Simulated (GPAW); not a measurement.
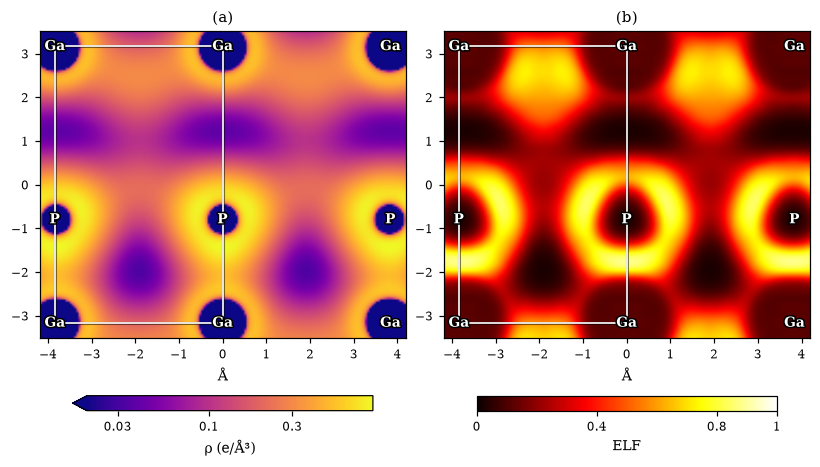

*GaP. (a) valence pseudo-density; (b) ELF on the (100) plane of the conventional cell.*

Space group P6₃mc; a structure from a database of computed crystals, not necessarily the ambient phase.

Theory: Kohn-Sham DFT of a periodic cell, PBEsol, PAW data sets made by gpaw-setup for the functional in GPAW.

The density is the valence pseudo-density of a PAW calculation; it isn't the true density close to the nuclei.

The calculation's input:

```
from ase.dft.bandgap import bandgap
from ase.io import read, write
from ase.units import Bohr, GPa
from gpaw import GPAW, PW, setup_paths
from gpaw.elf import elf_from_dft_calculation

setup_paths.insert(0, '.')

atoms = read('POSCAR')

calc = GPAW(mode=PW(510),
            xc='PBEsol',
            kpts={'size': (4, 4, 2), 'gamma': True},
            occupations={'name': 'fermi-dirac', 'width': 0.01},
            nbands=18,
            convergence={'density': 1e-05, 'energy': 1e-05},
            maxiter=150,
            txt='gpaw.txt')
atoms.calc = calc
energy = atoms.get_potential_energy()
forces = atoms.get_forces()
stress = atoms.get_stress()
calc.write('gs.gpw')
write('result.traj', atoms)
print(f'Energy: {energy:.6f} eV')
print('Forces (eV/A):')
print(forces.round(4))
print('Stress (GPa):', (stress / GPa).round(3))
print('Fermi level:', round(calc.get_fermi_level(), 4), 'eV')
print(f'Gap: {bandgap(calc)[0]:.4f} eV, direct: {bandgap(calc, direct=True)[0]:.4f} eV')

# fields on the real-space grid
write('density.cube', atoms, data=calc.get_pseudo_density() * Bohr**3)
write('potential.cube', atoms, data=calc.get_electrostatic_potential())
write('elf.cube', atoms, data=elf_from_dft_calculation(calc).data)
```

Launched as:

```sh
gpaw-setup -f PBEsol Ga P
OMP_NUM_THREADS=1 python run.py
```

Below, planes, directions and counts refer to the conventional cell (a = 3.84 Å, b = 3.84 Å, c = 6.33 Å, α = 90.00°, β = 90.00°, γ = 120.00°).

**Describe what can be read from this map.**

The section cuts through Ga and P sites. Ga–P (2.37 Å): ρ at the midpoint is about 0.53 e/Å³; the ELF peaks at about 0.90 between the atoms; a covalent bond. Between the atoms the lowest density in this plane is 0.03 e/Å³.

**Metal or insulator at this level of theory?**

It is gapped, with a Kohn–Sham gap of 1.3 eV on the k-point mesh (the band edges may lie off the mesh, which would make the gap smaller).

The GPAW run behind this (4 atoms in its input) needed 9.1 s (wall time) on one thread of Arm Neoverse V2. The host was shared with other jobs, which can slow a run.
